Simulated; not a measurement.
# Single-point calculation of TaO$_{2}$

- system: TaO$_{2}$ (P1, 6 atoms in the cell)
- method: DFT PBEsol, scalar-relativistic, plane waves, PAW, no spin polarisation

The structure derives from a Materials Project entry. It belongs to a series of runs on one base structure; here: all atoms moved at random (sigma 0.03 A a component), cell strained at random (sigma 0.03). Figures and captions count atoms from 1; the log counts them from 0 in places.

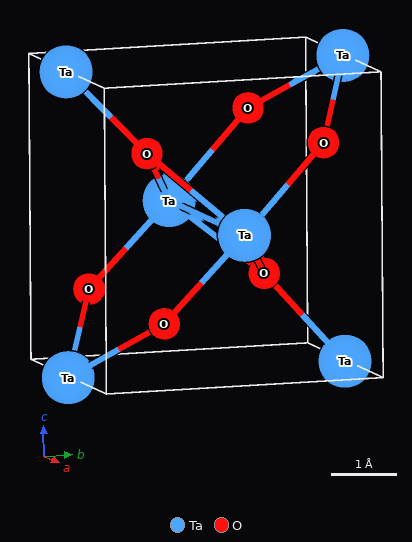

*The structure as given in the input (ball-and-stick view of the cell of the calculation, set on other vectors, seen slightly off an axis). An atom can appear more than once, as a periodic image.*

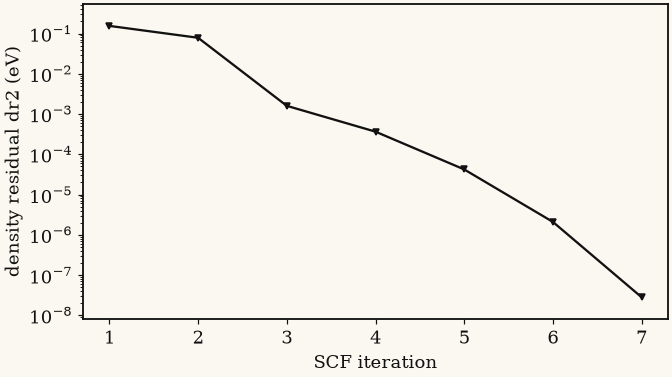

*Convergence of the self-consistent field: density residual dr2 against the SCF iteration.*

The residual falls at every step.

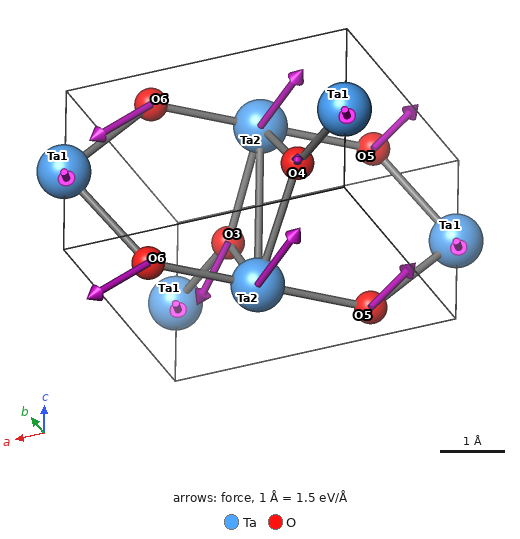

*Forces on the atoms as pink arrows (ball-and-stick view of the cell of the calculation, seen at an oblique angle; atoms are numbered from 1 in the order of the input).*

The largest act on Ta2 (2.09 eV/Å); O6 (2.05 eV/Å); O3 (1.81 eV/Å); O5 (1.74 eV/Å), among others. The geometry is not a stationary point of this energy.

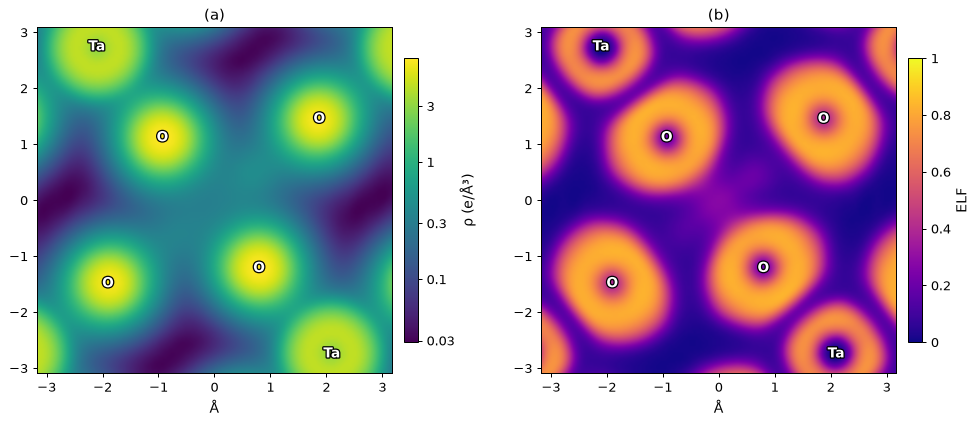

*(a) valence pseudo-density; (b) electron localisation function on the (111) plane of the conventional cell.*

The section cuts through Ta and O sites. Ta–O (2.00 Å): the density is about 0.85 e/Å³ at the midpoint; the ELF peaks at about 0.85 in the valence shell of O, 0.6 Å from its nucleus, and drops to about 0.20 between the two atoms (a polar contact without a shared pair, in a metal). Away from the nuclei the density in this plane falls to 0.03 e/Å³ at its lowest. The strong features right at Ta lie inside the PAW spheres (semicore, d or f shells) and say nothing about bonding. In a PAW calculation such maps are meaningful between the atoms, not at the nuclei.

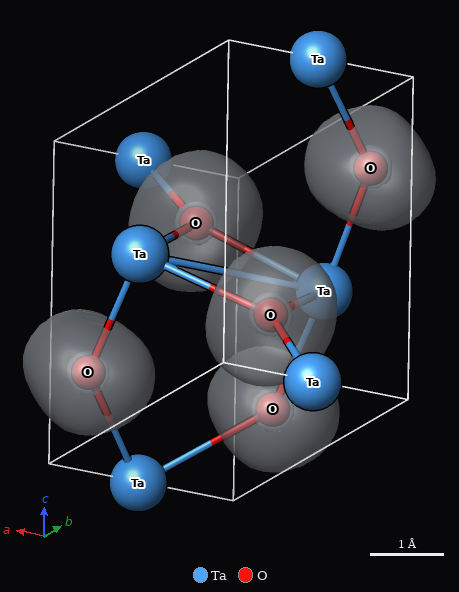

*Isosurface of the ELF at 0.6 (grey), seen at an oblique angle. Core shells and regions of very low density are left out. Sticks mark near contacts. The outline is the cell set on symmetry axes.*

Along the contacts the grid gives the following. Ta–O (1.88 Å): the ELF peaks at about 0.80 in the valence shell of O, 0.5 Å from its nucleus, and drops to about 0.25 between the two atoms (no shared pair; the contact is polar). Ta–Ta (2.87 Å): the ELF is about 0.30 at the midpoint; no shared electron pair.

These pictures come from the run below.

Input file
```yaml
crystal:
  lattice:
    - [4.8144192013, -0.0903486729, -0.042838846]
    - [-0.0903486729, 4.7750294928, -0.1005086586]
    - [-0.0246672143, -0.0578743094, 2.8732454064]
  atoms:
    - { symbol: Ta, position: [0.0018044011, 0.0047257794, 0.4887796888] }
    - { symbol: Ta, position: [0.5084162835, 0.4964145722, 0.002206274] }
    - { symbol: O, position: [0.7027458415, 0.2859808446, 0.5187688647] }
    - { symbol: O, position: [0.2866898397, 0.7102968677, 0.5049130219] }
    - { symbol: O, position: [0.2176597394, 0.2152312784, -0.0210227847] }
    - { symbol: O, position: [0.7826838948, 0.7873506577, 0.0063549352] }
basis:
  ecutwfc: 420
kpoints:
  mp_grid: { grid: [10, 10, 16] }
hamiltonian:
  xc: pbesol
scf:
  occupations: { method: gaussian, width: 0.15 }
output:
  forces: true
  stress: true
  eigenvalues: true
  write_density: true
  write_potential: true
  elf: true
  volumetric_format: npy
```

Command:
```bash
dft run input.yaml --threads 1 --pin off --max-ram 2560MiB --backend cpu --events-out ev --progress --plain --runs-dir out
```

What the program printed
```
Engine: dft, x86_64-unknown-linux-gnu
Pseudopotentials: kind: paw
Pseudopotential: Ta, paw, valence charge 13, recommended cutoff 420 eV (normal), Ta.paw
Pseudopotential: O, paw, valence charge 6, recommended cutoff 420 eV (normal), O.paw
Functional definition: PBEsol
  exchange = pbesol_x
  correlation = pbesol_c
Crystal: 6 atoms, lattice volume = 65.996 Å³
Basis set: ecut = 420 eV, 1297 PW (Γ), exchange–correlation on 72×64×40 points (8 copies of the dense FFT grid, shifted against one another)
Bands: 31, of which v1, the nominal top of the filled ones, is band 25 counted from 1 (24 counted from 0)
Symmetry: 1 space group operations
Space group: P1 (ITA 1), of the structure as read, at distance tolerance 4.0e-5 Å
k-points: 804 of 1600 (time reversal used)
Non-local potential: Ta, projectors of the file, l = 0: 3, l = 1: 2, l = 2: 2, l = 3: 1
Non-local potential: O, projectors of the file, l = 0: 2, l = 1: 2, l = 2: 1
PAW form: soft (Blöchl's): semilocal exchange-correlation on the pseudo side does not see the compensation charge
PAW frozen core: Ta, regenerated for the run's functional, and the local potential with it (the file was generated under x = pbe(κ = 0.804, μ = 0.2195149727645171), c = pbe(β = 0.06672455060314922))
PAW frozen core: O, regenerated for the run's functional, and the local potential with it (the file was generated under x = pbe(κ = 0.804, μ = 0.2195149727645171), c = pbe(β = 0.06672455060314922))
PAW one-centre angular grid: Ta, 590 points (default); XC on 64 Gauss nodes
PAW one-centre angular grid: O, 110 points (default); XC on 64 Gauss nodes
Initial density: superposition of atomic densities (neutral atoms: chi_scale 0, normalization atom), corrected by the library's trained network
Initial wavefunctions: pseudopotential atomic-orbital guess
Functional: x = pbesol(κ = 0.804, μ = 0.12345679012345678), c = pbesol(β = 0.046)
SCF iter   1: F=—  HF=-21861.408335 eV  |F-HF|=—  |Δ(HF+E_count)|=         —  Δρ=1.73e-2  dr2=1.55e-1  ethr=1.77e-3  ⟨swp⟩=5.4  Hψ=106091  notcnv=0
preconditioner: auto → LDOS  [metal: Δε(μ)=0.004 eV  Ē_g=11.818 eV  σ=0.150 eV  W_gap=0.01  n_scr=18 (ndim 8)  ℏωp=26.7 eV  f_vac=0.027  D(μ)=2.55/eV (n_scr^D=22)  β→1.0]
SCF iter   2: F=—  HF=-21861.392221 eV  |F-HF|=—  |Δ(HF+E_count)|=   1.61e-2  Δρ=1.38e-2  dr2=7.86e-2  ethr=3.10e-4  ⟨swp⟩=2.0  Hψ=49029  notcnv=0  defer=707
SCF iter   3: F=—  HF=-21861.371176 eV  |F-HF|=—  |Δ(HF+E_count)|=   2.10e-2  Δρ=1.37e-3  dr2=1.60e-3  ethr=1.57e-4  ⟨swp⟩=2.0  Hψ=40175  notcnv=0  defer=707
SCF iter   4: F=—  HF=-21861.371007 eV  |F-HF|=—  |Δ(HF+E_count)|=   1.69e-4  Δρ=5.99e-4  dr2=3.65e-4  ethr=3.19e-6  ⟨swp⟩=2.0  Hψ=35216  notcnv=0  defer=707
SCF iter   5: F=—  HF=-21861.370956 eV  |F-HF|=—  |Δ(HF+E_count)|=   5.12e-5  Δρ=1.98e-4  dr2=4.21e-5  ethr=7.29e-7  ⟨swp⟩=2.0  Hψ=33763  notcnv=0  defer=707
SCF iter   6: F=—  HF=-21861.370930 eV  |F-HF|=—  |Δ(HF+E_count)|=   2.60e-5  Δρ=5.51e-5  dr2=2.09e-6  ethr=8.42e-8  ⟨swp⟩=2.0  Hψ=33681  notcnv=0  defer=689
SCF iter   7: F=-21861.370930 eV  HF=-21861.370930 eV  |F-HF|=1.20e-8  |Δ(HF+E_count)|=   7.31e-8  Δρ=9.05e-6  dr2=2.81e-8  ethr=2.00e-10  ⟨swp⟩=12.5  Hψ=191480  notcnv=0
SCF 1 converged in 7 iterations: F = -21861.370930 eV  dr2 = 2.81e-8
  greatest PAW one-centre occupation: 1.000 electrons in one spin orbital (limit 2), on the Ta atom at site 1 (counted from 0), in its partial waves of l = 0
SCF converged after 7 iterations
Free energy (F): -21861.370930 eV
Harris-Foulkes:  -21861.370930 eV  (|F-HF|=1.20e-8)
Internal energy: -21861.343206 eV  (E = F + TS)
E sigma→0 (E₀):  -21861.357068 eV
Entropy (-TS):   -0.027723 eV (-4.621 meV/atom)
Fermi energy:    15.015092 eV
--- Per-component energies (eV) ---
  E_band       = -287.997000
  E_kinetic    = 1444.111639
  E_local      = -2726.089224  (includes V_loc(G=0)·N_el)
  E_nonlocal   = 230.045368
  E_hartree    = 962.356152
  E_xc         = -726.994798
  E_vxc        = -783.672499  (∫ρ·V_xc dr)
  E_paw        = -17157.997777  (= ΣΔE_a)
  E_vpaw       = -377.112667  (= ΣTr[D̂ρ^β])
  E_aug_tail   = 0.010215  (compensation charges beyond the density's cutoff)
  E_ewald      = -3887.353227
  E_core_change = 0.568445  (= ΣΔE_core)
  E_smearing   = -0.027723  (= −TS)
  E_closure    = 0.000000  (closes the sum)
  Σ components = -21861.370930   (vs F -21861.370930, Δ=0.00e0)
--- Forces (eV/Å), atoms counted from 1 ---
  atom   1  Ta     0.16281017    -0.71761743     0.03698785
  atom   2  Ta    -1.60085889     1.21360480     0.58746018
  atom   3  O      1.20775432    -0.96580682    -0.94351451
  atom   4  O     -0.00159062     0.00223620     0.27957241
  atom   5  O     -0.89317425    -0.63858722     1.34613618
  atom   6  O      1.12509580     1.10619290    -1.30664090
  max |Σ_I F_I| component: 3.65e-5 eV/Å
--- Stress (GPa, compression-positive) ---
       24.069360      15.455167       4.456895
       15.455166      24.955887      12.330624
        4.456895      12.330622      13.081864
  P = ⅓ Tr σ = 20.7024 GPa (207.024 kbar)
--- Band table (eV; the first three rows and the last of 804) ---
  k-point 0: bands = ["-54.6051", "-54.4338", "-21.6244", "-21.4342", "-21.2356", "-21.0396", "-20.8431", "-20.7046", "-7.0014", "-5.8780", "-4.6470", "-4.3889", "4.7482", "5.4435", "5.8613", "7.6090", "8.2087", "8.8441", "9.1603", "9.8664", "10.5317", "10.6691", "10.8817", "11.4732", "13.3538", "13.8988", "15.4119", "16.3748", "16.5247", "17.8488", "19.3936"]
  k-point 1: bands = ["-54.6030", "-54.4318", "-21.6174", "-21.4294", "-21.2328", "-21.0337", "-20.8817", "-20.7443", "-6.9490", "-5.8415", "-4.6795", "-4.4162", "4.8362", "5.5194", "5.9115", "7.4992", "8.0125", "9.0239", "9.2685", "9.6849", "10.4726", "10.5671", "10.7244", "11.4464", "13.5091", "14.0506", "15.3981", "16.3433", "16.4454", "18.0033", "19.4558"]
  k-point 2: bands = ["-54.5972", "-54.4260", "-21.5975", "-21.4160", "-21.2274", "-21.0194", "-20.9862", "-20.8541", "-6.7996", "-5.7403", "-4.7723", "-4.4933", "5.0852", "5.7356", "6.0604", "7.2677", "7.6955", "9.1312", "9.3303", "9.5427", "10.1026", "10.3472", "10.4649", "11.3587", "13.9161", "14.4523", "15.3684", "16.2754", "16.3001", "18.4388", "19.3094"]
  k-point 803: bands = ["-54.5514", "-54.3804", "-21.8436", "-21.6877", "-21.4366", "-21.3147", "-21.0922", "-20.8499", "-5.6275", "-5.4354", "-5.4221", "-4.6907", "6.3081", "6.3668", "6.5605", "6.8022", "7.4007", "7.8159", "8.1118", "8.3001", "9.3676", "10.0527", "10.7159", "10.8978", "15.4644", "15.9114", "16.0677", "16.3926", "18.9108", "19.0728", "20.9850"]
```

Key numbers

- outcome: converged
- space group (tolerance 0.01 Å): P1 (1)
- electrons treated: 50
- free energy: −21861.3709 eV
- Fermi energy: 15.015 eV
- gap on the k-point mesh: none (metallic)
- pressure: 20.70 GPa
- largest force (length of the vector): 2.093 eV/Å
- hardware: 1 thread of Intel Xeon (Granite Rapids), 32 GiB of memory available, shared host
- wall time: 90 s
- peak memory: 1.4 GiB

Remarks

Spin–orbit coupling is left out, which matters for Ta. The cell is under a pressure of 21 GPa at this level, so it is not at its equilibrium volume.
